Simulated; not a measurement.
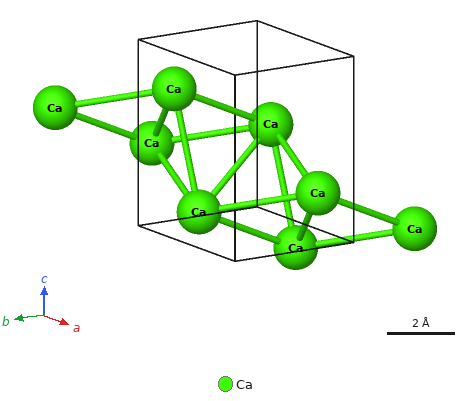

Fig. 1: The structure (ball-and-stick view of the cell of the calculation, repeated 2 × 2 × 1, seen at an oblique angle). Near neighbours in the crystal (not all of them lie inside the picture): Ca has 12 Ca at 3.82 to 3.83 Å.

**Phonon calculation, with input and output: Ca (part 1 of 2)**

System: Ca (2 atoms in the cell).
Method: DFT, PBEsol, all-electron LAPW, scalar-relativistic; harmonic phonons by finite displacements, no spin polarisation.

The structure derives from a Materials Project entry. It belongs to a series of runs on one base structure; here: volume scaled by 0.970.

## The input
```yaml
crystal:
  lattice:
    - [1.91030907583, -3.31180636369, 0.0]
    - [1.91030907583, 3.31180636369, 0.0]
    - [0.0, 0.0, 6.26300755854]
  atoms:
    - { symbol: Ca, position: [0.833533633093, 0.166466366907, 0.25] }
    - { symbol: Ca, position: [0.166466366907, 0.833533633093, 0.75] }
kpoints:
  mp_grid: { grid: [8, 8, 6] }
scf:
  occupations: { method: fermi_dirac, width: 0.08 }
hamiltonian:
  xc: pbesol
  pseudopotentials: { kind: all_electron, lapw: { basis_error: 0.001 } }
phonons:
  qmesh: [2, 2, 2]
  qpath:
    path:
      - [0.0, 0.0, 0.0]
      - [-0.5, 0.5, 0.0]
      - [-0.3331797123, 0.6668202877, 0.0]
      - [0.3331797123, 0.3331797123, 0.0]
      - [0.0, 0.0, 0.0]
      - [0.0, 0.0, 0.5]
      - [0.3331797123, 0.3331797123, 0.5]
      - [-0.3331797123, 0.6668202877, 0.5]
      - [-0.5, 0.5, 0.5]
    npoints: 6
  temperatures: { t_min: 0, t_max: 1000, t_step: 100 }
```

Run on 2 threads of Arm Neoverse V1, 24 GiB of memory available, shared host.

Run as:
```bash
dft run input.yaml --threads 2 --pin off --max-ram 6144MiB --backend cpu --events-out ev --progress --plain --runs-dir out
```

## Output
```
LAPW: plane waves up to 4.987 Å⁻¹, error target 1.0e-3 eV per atom; small_component_spin mean_spin; Ca in spheres of 1.853 Å, 10 of its electrons in bands, Dirac shells [] (how accurate: hamiltonian.pseudopotentials.lapw.basis_error, Limitations)
Engine: dft, aarch64-unknown-linux-gnu
Pseudopotentials: kind: all_electron
Pseudopotential: Ca, LAPW, valence charge 10, lapw/all_electron/scalar/gaussian/Ca, Koelling and Harmon's equation, gaussian nucleus
Functional definition: PBEsol
  exchange = pbesol_x
  correlation = pbesol_c
Crystal: 4 atoms, lattice volume = 158.494 Å³
Basis set: ecut = 94.76164709475486 eV, 313 PW (Γ), FFT grids on a1, −a1+a2, a3, exchange–correlation at level 2
Bands: 28, of which v1, the nominal top of the filled ones, is band 20 counted from 1 (19 counted from 0)
Symmetry: 8 space group operations
k-points: 72 of 192
Non-local potential: Ca, projectors of the file, none
Initial density: superposition of atomic densities (chi_scale 0.1, normalization cell)
Initial wavefunctions: plane waves of lowest kinetic energy (no species holds an atomic orbital)
Functional: x = pbesol(κ = 0.804, μ = 0.12345679012345678), c = pbesol(β = 0.046)
iter 1 solved again at ethr=7.24e-5 eV; its pass at ethr=1.00e-1 eV (dr2=2.90e-2 eV) is discarded
SCF iter   1: F=—  HF=-73965.447425 eV  |F-HF|=—  |Δ(HF+E_count)|=         —  Δρ=3.04e-3  dr2=2.81e-2  ethr=7.24e-5  ⟨swp⟩=7.6  Hψ=16649  notcnv=0
preconditioner: auto → Kerker (q_TF=auto, 2.169 Å⁻¹)  [metal: Δε(μ)=0.096 eV  Ē_g=2.549 eV  σ=0.080 eV  W_gap=0.28  n_scr=34 (ndim 8)  ℏωp=8.3 eV  f_vac=0.000  D(μ)=3.96/eV (n_scr^D=22)]
SCF iter   2: F=—  HF=-73965.442496 eV  |F-HF|=—  |Δ(HF+E_count)|=   4.93e-3  Δρ=2.45e-3  dr2=1.86e-2  ethr=7.02e-5  ⟨swp⟩=2.7  Hψ=6684  notcnv=0
SCF iter   3: F=—  HF=-73965.447172 eV  |F-HF|=—  |Δ(HF+E_count)|=   4.68e-3  Δρ=1.40e-3  dr2=6.51e-3  ethr=4.66e-5  ⟨swp⟩=2.0  Hψ=6540  notcnv=0
iter 4 solved again at ethr=9.16e-7 eV; its pass at ethr=1.63e-5 eV (dr2=3.66e-4 eV) is discarded
SCF iter   4: F=—  HF=-73965.447446 eV  |F-HF|=—  |Δ(HF+E_count)|=   2.73e-4  Δρ=3.19e-4  dr2=3.63e-4  ethr=9.16e-7  ⟨swp⟩=2.0  Hψ=10632  notcnv=0
SCF iter   5: F=—  HF=-73965.447441 eV  |F-HF|=—  |Δ(HF+E_count)|=   5.16e-6  Δρ=7.25e-5  dr2=1.42e-5  ethr=9.08e-7  ⟨swp⟩=2.0  Hψ=6540  notcnv=0
SCF iter   6: F=—  HF=-73965.447440 eV  |F-HF|=—  |Δ(HF+E_count)|=   7.27e-7  Δρ=2.64e-5  dr2=1.87e-6  ethr=3.56e-8  ⟨swp⟩=2.3  Hψ=6560  notcnv=0
SCF iter   7: F=—  HF=-73965.447440 eV  |F-HF|=—  |Δ(HF+E_count)|=   2.73e-8  Δρ=3.32e-6  dr2=2.41e-8  ethr=4.67e-9  ⟨swp⟩=2.0  Hψ=6542  notcnv=0  defer=1
SCF iter   8: F=—  HF=-73965.447440 eV  |F-HF|=—  |Δ(HF+E_count)|=   9.88e-9  Δρ=1.16e-6  dr2=2.83e-9  ethr=6.03e-11  ⟨swp⟩=3.0  Hψ=6743  notcnv=0
SCF iter   9: F=-73965.447440 eV  HF=-73965.447440 eV  |F-HF|=5.82e-11  |Δ(HF+E_count)|=   1.11e-9  Δρ=4.96e-7  dr2=4.46e-10  ethr=7.07e-12  ⟨swp⟩=2.0  Hψ=6543  notcnv=0
SCF 1 converged in 9 iterations: F = -73965.447440 eV  dr2 = 4.46e-10
Symmetry: 2 space group operations
k-points: 72 of 192 (time reversal used)
Initial density: handed on by an earlier stage of this run
Initial wavefunctions: plane waves of lowest kinetic energy (no species holds an atomic orbital; no wavefunctions were taken with the density)
iter 1 solved again at ethr=7.56e-6 eV; its pass at ethr=1.00e-1 eV (dr2=3.03e-3 eV) is discarded
SCF iter   1: F=—  HF=-73965.447402 eV  |F-HF|=—  |Δ(HF+E_count)|=         —  Δρ=1.53e-4  dr2=3.38e-4  ethr=7.56e-6  ⟨swp⟩=8.9  Hψ=18500  notcnv=0
preconditioner: auto → Kerker (q_TF=auto, 2.169 Å⁻¹)  [metal: Δε(μ)=0.097 eV  Ē_g=2.586 eV  σ=0.080 eV  W_gap=0.29  n_scr=34 (ndim 8)  ℏωp=8.3 eV  f_vac=0.000  D(μ)=3.96/eV (n_scr^D=22)]
SCF iter   2: F=—  HF=-73965.447366 eV  |F-HF|=—  |Δ(HF+E_count)|=   3.52e-5  Δρ=8.80e-5  dr2=1.09e-4  ethr=8.45e-7  ⟨swp⟩=2.0  Hψ=6540  notcnv=0
iter 3 solved again at ethr=1.95e-8 eV; its pass at ethr=2.73e-7 eV (dr2=7.79e-6 eV) is discarded
SCF iter   3: F=—  HF=-73965.447350 eV  |F-HF|=—  |Δ(HF+E_count)|=   1.63e-5  Δρ=2.33e-5  dr2=7.71e-6  ethr=1.95e-8  ⟨swp⟩=2.0  Hψ=10634  notcnv=0
SCF iter   4: F=—  HF=-73965.447349 eV  |F-HF|=—  |Δ(HF+E_count)|=   1.44e-6  Δρ=5.93e-6  dr2=3.05e-7  ethr=1.93e-8  ⟨swp⟩=2.8  Hψ=6675  notcnv=0
SCF iter   5: F=—  HF=-73965.447349 eV  |F-HF|=—  |Δ(HF+E_count)|=   1.86e-7  Δρ=1.96e-6  dr2=1.57e-8  ethr=7.64e-10  ⟨swp⟩=2.9  Hψ=6863  notcnv=0
SCF iter   6: F=—  HF=-73965.447348 eV  |F-HF|=—  |Δ(HF+E_count)|=   2.04e-9  Δρ=8.72e-7  dr2=3.94e-9  ethr=3.92e-11  ⟨swp⟩=2.5  Hψ=6581  notcnv=0
SCF iter   7: F=-73965.447348 eV  HF=-73965.447348 eV  |F-HF|=1.02e-10  |Δ(HF+E_count)|=  5.68e-10  Δρ=2.01e-7  dr2=1.87e-10  ethr=9.85e-12  ⟨swp⟩=2.9  Hψ=6703  notcnv=0  defer=1
SCF 2 converged in 7 iterations: F = -73965.447348 eV  dr2 = 1.87e-10
iter 1 solved again at ethr=7.61e-6 eV; its pass at ethr=1.00e-1 eV (dr2=3.04e-3 eV) is discarded
SCF iter   1: F=—  HF=-73965.447402 eV  |F-HF|=—  |Δ(HF+E_count)|=         —  Δρ=1.53e-4  dr2=3.39e-4  ethr=7.61e-6  ⟨swp⟩=8.9  Hψ=18503  notcnv=0
preconditioner: auto → Kerker (q_TF=auto, 2.169 Å⁻¹)  [metal: Δε(μ)=0.096 eV  Ē_g=2.586 eV  σ=0.080 eV  W_gap=0.28  n_scr=34 (ndim 8)  ℏωp=8.3 eV  f_vac=0.000  D(μ)=3.96/eV (n_scr^D=22)]
SCF iter   2: F=—  HF=-73965.447366 eV  |F-HF|=—  |Δ(HF+E_count)|=   3.53e-5  Δρ=8.80e-5  dr2=1.09e-4  ethr=8.46e-7  ⟨swp⟩=2.0  Hψ=6542  notcnv=0
iter 3 solved again at ethr=1.95e-8 eV; its pass at ethr=2.73e-7 eV (dr2=7.80e-6 eV) is discarded
SCF iter   3: F=—  HF=-73965.447350 eV  |F-HF|=—  |Δ(HF+E_count)|=   1.63e-5  Δρ=2.33e-5  dr2=7.72e-6  ethr=1.95e-8  ⟨swp⟩=2.0  Hψ=10634  notcnv=0
SCF iter   4: F=—  HF=-73965.447349 eV  |F-HF|=—  |Δ(HF+E_count)|=   1.44e-6  Δρ=5.91e-6  dr2=3.06e-7  ethr=1.93e-8  ⟨swp⟩=2.8  Hψ=6674  notcnv=0
SCF iter   5: F=—  HF=-73965.447349 eV  |F-HF|=—  |Δ(HF+E_count)|=   1.87e-7  Δρ=1.95e-6  dr2=1.55e-8  ethr=7.64e-10  ⟨swp⟩=2.9  Hψ=6865  notcnv=0
SCF iter   6: F=—  HF=-73965.447349 eV  |F-HF|=—  |Δ(HF+E_count)|=   1.96e-9  Δρ=8.64e-7  dr2=3.90e-9  ethr=3.87e-11  ⟨swp⟩=2.5  Hψ=6581  notcnv=0
SCF iter   7: F=-73965.447349 eV  HF=-73965.447349 eV  |F-HF|=1.31e-10  |Δ(HF+E_count)|=  6.11e-10  Δρ=2.00e-7  dr2=1.88e-10  ethr=9.74e-12  ⟨swp⟩=2.8  Hψ=6695  notcnv=0
SCF 3 converged in 7 iterations: F = -73965.447349 eV  dr2 = 1.88e-10
Symmetry: 1 space group operations
k-points: 100 of 192 (time reversal used)
iter 1 solved again at ethr=6.16e-6 eV; its pass at ethr=1.00e-1 eV (dr2=2.46e-3 eV) is discarded
SCF iter   1: F=—  HF=-73965.447392 eV  |F-HF|=—  |Δ(HF+E_count)|=         —  Δρ=1.29e-4  dr2=2.17e-4  ethr=6.16e-6  ⟨swp⟩=9.3  Hψ=26436  notcnv=0
preconditioner: auto → Kerker (q_TF=auto, 2.169 Å⁻¹)  [metal: Δε(μ)=0.102 eV  Ē_g=2.586 eV  σ=0.080 eV  W_gap=0.30  n_scr=34 (ndim 8)  ℏωp=8.3 eV  f_vac=0.000  D(μ)=3.96/eV (n_scr^D=22)]
SCF iter   2: F=—  HF=-73965.447368 eV  |F-HF|=—  |Δ(HF+E_count)|=   2.34e-5  Δρ=8.01e-5  dr2=8.22e-5  ethr=5.43e-7  ⟨swp⟩=2.0  Hψ=9086  notcnv=0
iter 3 solved again at ethr=6.12e-9 eV; its pass at ethr=2.06e-7 eV (dr2=2.45e-6 eV) is discarded
SCF iter   3: F=—  HF=-73965.447354 eV  |F-HF|=—  |Δ(HF+E_count)|=   1.45e-5  Δρ=1.43e-5  dr2=2.37e-6  ethr=6.12e-9  ⟨swp⟩=2.8  Hψ=14946  notcnv=0
SCF iter   4: F=—  HF=-73965.447354 eV  |F-HF|=—  |Δ(HF+E_count)|=   3.21e-7  Δρ=5.14e-6  dr2=2.86e-7  ethr=5.93e-9  ⟨swp⟩=2.9  Hψ=9419  notcnv=0
SCF iter   5: F=—  HF=-73965.447353 eV  |F-HF|=—  |Δ(HF+E_count)|=   1.77e-7  Δρ=1.55e-6  dr2=1.21e-8  ethr=7.14e-10  ⟨swp⟩=3.0  Hψ=9469  notcnv=0
SCF iter   6: F=—  HF=-73965.447353 eV  |F-HF|=—  |Δ(HF+E_count)|=   2.85e-9  Δρ=6.00e-7  dr2=1.93e-9  ethr=3.01e-11  ⟨swp⟩=2.5  Hψ=9176  notcnv=0
SCF iter   7: F=-73965.447353 eV  HF=-73965.447353 eV  |F-HF|=2.04e-10  |Δ(HF+E_count)|=  4.80e-10  Δρ=1.59e-7  dr2=1.29e-10  ethr=4.83e-12  ⟨swp⟩=3.0  Hψ=9444  notcnv=0
SCF 4 converged in 7 iterations: F = -73965.447353 eV  dr2 = 1.29e-10
iter 1 solved again at ethr=6.17e-6 eV; its pass at ethr=1.00e-1 eV (dr2=2.47e-3 eV) is discarded
SCF iter   1: F=—  HF=-73965.447393 eV  |F-HF|=—  |Δ(HF+E_count)|=         —  Δρ=1.29e-4  dr2=2.17e-4  ethr=6.17e-6  ⟨swp⟩=9.3  Hψ=26434  notcnv=0
preconditioner: auto → Kerker (q_TF=auto, 2.169 Å⁻¹)  [metal: Δε(μ)=0.101 eV  Ē_g=2.586 eV  σ=0.080 eV  W_gap=0.30  n_scr=34 (ndim 8)  ℏωp=8.3 eV  f_vac=0.000  D(μ)=3.96/eV (n_scr^D=22)]
SCF iter   2: F=—  HF=-73965.447369 eV  |F-HF|=—  |Δ(HF+E_count)|=   2.34e-5  Δρ=8.01e-5  dr2=8.23e-5  ethr=5.42e-7  ⟨swp⟩=2.0  Hψ=9086  notcnv=0
iter 3 solved again at ethr=5.92e-9 eV; its pass at ethr=2.06e-7 eV (dr2=2.37e-6 eV) is discarded
SCF iter   3: F=—  HF=-73965.447355 eV  |F-HF|=—  |Δ(HF+E_count)|=   1.45e-5  Δρ=1.41e-5  dr2=2.30e-6  ethr=5.92e-9  ⟨swp⟩=2.6  Hψ=14921  notcnv=0
SCF iter   4: F=—  HF=-73965.447355 eV  |F-HF|=—  |Δ(HF+E_count)|=   3.08e-7  Δρ=5.01e-6  dr2=2.68e-7  ethr=5.75e-9  ⟨swp⟩=3.0  Hψ=9427  notcnv=0
SCF iter   5: F=—  HF=-73965.447354 eV  |F-HF|=—  |Δ(HF+E_count)|=   1.77e-7  Δρ=1.54e-6  dr2=1.20e-8  ethr=6.69e-10  ⟨swp⟩=3.0  Hψ=9493  notcnv=0
SCF iter   6: F=—  HF=-73965.447354 eV  |F-HF|=—  |Δ(HF+E_count)|=   2.82e-9  Δρ=5.94e-7  dr2=1.93e-9  ethr=3.00e-11  ⟨swp⟩=2.4  Hψ=9151  notcnv=0
SCF iter   7: F=-73965.447354 eV  HF=-73965.447354 eV  |F-HF|=1.60e-10  |Δ(HF+E_count)|=  4.07e-10  Δρ=1.61e-7  dr2=1.30e-10  ethr=4.81e-12  ⟨swp⟩=3.0  Hψ=9439  notcnv=0
SCF 5 converged in 7 iterations: F = -73965.447354 eV  dr2 = 1.30e-10
Basis set: ecut = 94.76164709475486 eV, 319 PW (Γ), FFT grids on a1, a2+2a3, a1−2a2−3a3, exchange–correlation at level 2
k-points: 68 of 192
iter 1 solved again at ethr=7.24e-5 eV; its pass at ethr=1.00e-1 eV (dr2=2.90e-2 eV) is discarded
SCF iter   1: F=—  HF=-73965.447425 eV  |F-HF|=—  |Δ(HF+E_count)|=         —  Δρ=3.04e-3  dr2=2.81e-2  ethr=7.24e-5  ⟨swp⟩=7.8  Hψ=15729  notcnv=0
preconditioner: auto → Kerker (q_TF=auto, 2.169 Å⁻¹)  [metal: Δε(μ)=0.096 eV  Ē_g=2.553 eV  σ=0.080 eV  W_gap=0.28  n_scr=34 (ndim 8)  ℏωp=8.3 eV  f_vac=0.000  D(μ)=3.96/eV (n_scr^D=22)]
SCF iter   2: F=—  HF=-73965.442496 eV  |F-HF|=—  |Δ(HF+E_count)|=   4.93e-3  Δρ=2.45e-3  dr2=1.86e-2  ethr=7.02e-5  ⟨swp⟩=2.8  Hψ=6300  notcnv=0
SCF iter   3: F=—  HF=-73965.447173 eV  |F-HF|=—  |Δ(HF+E_count)|=   4.68e-3  Δρ=1.40e-3  dr2=6.51e-3  ethr=4.66e-5  ⟨swp⟩=2.0  Hψ=6178  notcnv=0
iter 4 solved again at ethr=9.15e-7 eV; its pass at ethr=1.63e-5 eV (dr2=3.66e-4 eV) is discarded
SCF iter   4: F=—  HF=-73965.447446 eV  |F-HF|=—  |Δ(HF+E_count)|=   2.72e-4  Δρ=3.19e-4  dr2=3.63e-4  ethr=9.15e-7  ⟨swp⟩=2.0  Hψ=10044  notcnv=0
SCF iter   5: F=—  HF=-73965.447441 eV  |F-HF|=—  |Δ(HF+E_count)|=   5.09e-6  Δρ=7.25e-5  dr2=1.42e-5  ethr=9.07e-7  ⟨swp⟩=2.0  Hψ=6178  notcnv=0
SCF iter   6: F=—  HF=-73965.447440 eV  |F-HF|=—  |Δ(HF+E_count)|=   6.94e-7  Δρ=2.64e-5  dr2=1.87e-6  ethr=3.56e-8  ⟨swp⟩=2.2  Hψ=6195  notcnv=0
SCF iter   7: F=—  HF=-73965.447440 eV  |F-HF|=—  |Δ(HF+E_count)|=   2.73e-8  Δρ=3.31e-6  dr2=2.39e-8  ethr=4.67e-9  ⟨swp⟩=2.0  Hψ=6178  notcnv=0
SCF iter   8: F=—  HF=-73965.447440 eV  |F-HF|=—  |Δ(HF+E_count)|=   1.04e-8  Δρ=1.12e-6  dr2=2.59e-9  ethr=5.98e-11  ⟨swp⟩=3.0  Hψ=6366  notcnv=0
SCF iter   9: F=-73965.447440 eV  HF=-73965.447440 eV  |F-HF|=1.02e-10  |Δ(HF+E_count)|=  7.57e-10  Δρ=4.83e-7  dr2=4.24e-10  ethr=6.48e-12  ⟨swp⟩=2.0  Hψ=6179  notcnv=0
SCF 6 converged in 9 iterations: F = -73965.447440 eV  dr2 = 4.24e-10
k-points: 68 of 192 (time reversal used)
iter 1 solved again at ethr=1.66e-6 eV; its pass at ethr=1.00e-1 eV (dr2=6.64e-4 eV) is discarded
SCF iter   1: F=—  HF=-73965.447388 eV  |F-HF|=—  |Δ(HF+E_count)|=         —  Δρ=1.27e-4  dr2=1.91e-4  ethr=1.66e-6  ⟨swp⟩=11.1  Hψ=18668  notcnv=0
preconditioner: auto → Kerker (q_TF=auto, 2.169 Å⁻¹)  [metal: Δε(μ)=0.104 eV  Ē_g=2.590 eV  σ=0.080 eV  W_gap=0.30  n_scr=34 (ndim 8)  ℏωp=8.3 eV  f_vac=0.000  D(μ)=3.96/eV (n_scr^D=22)]
SCF iter   2: F=—  HF=-73965.447365 eV  |F-HF|=—  |Δ(HF+E_count)|=   2.25e-5  Δρ=8.22e-5  dr2=8.07e-5  ethr=4.78e-7  ⟨swp⟩=2.0  Hψ=6178  notcnv=0
iter 3 solved again at ethr=5.01e-9 eV; its pass at ethr=2.02e-7 eV (dr2=2.00e-6 eV) is discarded
SCF iter   3: F=—  HF=-73965.447349 eV  |F-HF|=—  |Δ(HF+E_count)|=   1.64e-5  Δρ=1.30e-5  dr2=1.94e-6  ethr=5.01e-9  ⟨swp⟩=2.9  Hψ=10204  notcnv=0
SCF iter   4: F=—  HF=-73965.447348 eV  |F-HF|=—  |Δ(HF+E_count)|=   3.47e-7  Δρ=2.01e-6  dr2=1.76e-8  ethr=4.86e-9  ⟨swp⟩=3.0  Hψ=6329  notcnv=0
SCF iter   5: F=—  HF=-73965.447348 eV  |F-HF|=—  |Δ(HF+E_count)|=   3.44e-8  Δρ=1.22e-6  dr2=6.34e-9  ethr=4.41e-11  ⟨swp⟩=3.0  Hψ=6607  notcnv=0
SCF iter   6: F=—  HF=-73965.447348 eV  |F-HF|=—  |Δ(HF+E_count)|=   1.02e-9  Δρ=5.39e-7  dr2=1.08e-9  ethr=1.59e-11  ⟨swp⟩=2.0  Hψ=6178  notcnv=0
SCF iter   7: F=-73965.447348 eV  HF=-73965.447348 eV  |F-HF|=2.33e-10  |Δ(HF+E_count)|=  7.13e-10  Δρ=1.27e-7  dr2=1.25e-10  ethr=2.70e-12  ⟨swp⟩=2.3  Hψ=6199  notcnv=0
SCF 7 converged in 7 iterations: F = -73965.447348 eV  dr2 = 1.25e-10
iter 1 solved again at ethr=9.27e-7 eV; its pass at ethr=1.00e-1 eV (dr2=3.71e-4 eV) is discarded
SCF iter   1: F=—  HF=-73965.447388 eV  |F-HF|=—  |Δ(HF+E_count)|=         —  Δρ=1.27e-4  dr2=1.92e-4  ethr=9.27e-7  ⟨swp⟩=11.6  Hψ=19278  notcnv=0
SCF iter   2: F=—  HF=-73965.447365 eV  |F-HF|=—  |Δ(HF+E_count)|=   2.27e-5  Δρ=8.22e-5  dr2=8.08e-5  ethr=4.79e-7  ⟨swp⟩=2.0  Hψ=6178  notcnv=0
[... 81 lines left out ...]
SCF iter   1: F=—  HF=-73965.447420 eV  |F-HF|=—  |Δ(HF+E_count)|=         —  Δρ=2.54e-5  dr2=1.70e-6  ethr=1.17e-6  ⟨swp⟩=11.5  Hψ=19311  notcnv=0
preconditioner: auto → Kerker (q_TF=auto, 2.169 Å⁻¹)  [metal: Δε(μ)=0.104 eV  Ē_g=2.590 eV  σ=0.080 eV  W_gap=0.30  n_scr=38 (ndim 8)  ℏωp=8.3 eV  f_vac=0.000  D(μ)=3.96/eV (n_scr^D=26)]
SCF iter   2: F=—  HF=-73965.447420 eV  |F-HF|=—  |Δ(HF+E_count)|=   3.55e-7  Δρ=1.76e-5  dr2=8.35e-7  ethr=4.24e-9  ⟨swp⟩=3.0  Hψ=6637  notcnv=0
iter 3 solved again at ethr=1.18e-10 eV; its pass at ethr=2.09e-9 eV (dr2=4.72e-8 eV) is discarded
SCF iter   3: F=—  HF=-73965.447420 eV  |F-HF|=—  |Δ(HF+E_count)|=   1.64e-8  Δρ=3.30e-6  dr2=4.68e-8  ethr=1.18e-10  ⟨swp⟩=2.0  Hψ=10044  notcnv=0
SCF iter   4: F=—  HF=-73965.447420 eV  |F-HF|=—  |Δ(HF+E_count)|=   4.28e-9  Δρ=1.17e-6  dr2=1.49e-8  ethr=1.17e-10  ⟨swp⟩=2.0  Hψ=6178  notcnv=0
SCF iter   5: F=-73965.447420 eV  HF=-73965.447420 eV  |F-HF|=5.82e-11  |Δ(HF+E_count)|=  3.93e-10  Δρ=3.94e-7  dr2=3.98e-10  ethr=3.72e-11  ⟨swp⟩=2.0  Hψ=6178  notcnv=0
SCF 15 converged in 5 iterations: F = -73965.447420 eV  dr2 = 3.98e-10
k-points: 57 of 192 (time reversal used)
iter 1 solved again at ethr=1.07e-5 eV; its pass at ethr=1.00e-1 eV (dr2=4.27e-3 eV) is discarded
```

The PBEsol phonon run behind this took 7 min of wall time on 2 threads of Arm Neoverse V1. The machine was shared, and the program was a development build.
